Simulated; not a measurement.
# SiC: reflectivity and absorption

Moissanite (SiC), hexagonal, space group P6₃mc (No. 186), with a = 3.076 Å and c = 5.048 Å. The response was computed with PBEsol, for independent particles, on a mesh of 12 × 12 × 6 k-points, with Gaussian lines of 0.17 eV full width. The curves follow from the dielectric function for the field across the optic axis.

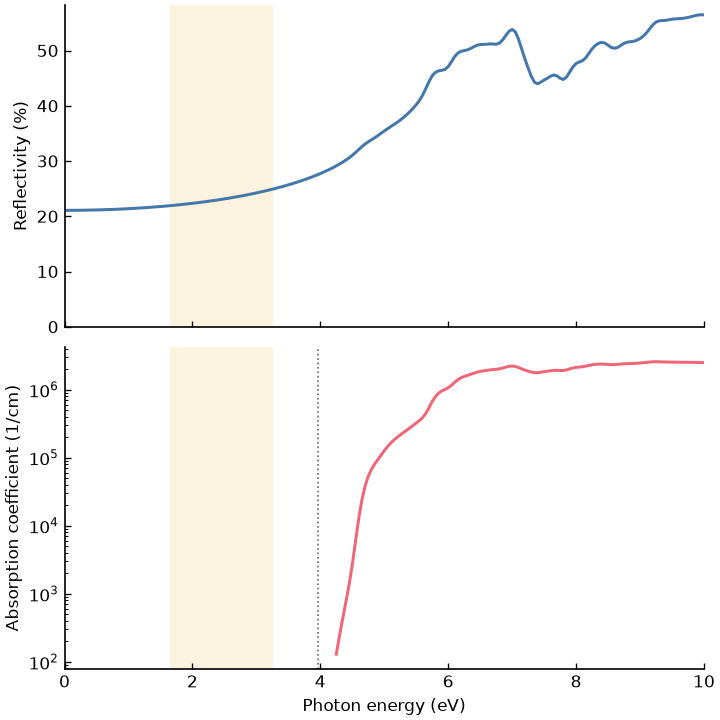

At normal incidence a surface in air reflects 22.3 % of light of 2.0 eV. The dotted line marks the smallest vertical gap on the mesh, 3.96 eV. The absorption curve is drawn from 4.2 eV on, since nearer the gap the width of the lines shapes it. At 5.0 eV the coefficient is 130000 per cm, so the intensity falls to 1/e within 79.0 nm. Visible light is shaded.

Small bumps, above all near the onset, can be left over from the k-mesh. The attraction between electron and hole is left out; it would move strength to lower energies. Local fields are left out too. The smallest gap of all, 2.43 eV on the mesh, is indirect; the weak absorption that sets in there needs phonons and is missing here. PBEsol as a rule gives too small gaps, so direct absorption probably starts at a higher energy in the real crystal. SiC occurs in many stackings of the same layers; this is one of them.

Cost of the run (SCF and optical response, PBEsol, SiC, 4 atoms, k-mesh 8×8×5, cutoff 420 eV, dense mesh 12×12×6): 21 s of wall time on 4 threads of Arm Neoverse V1, shared host.
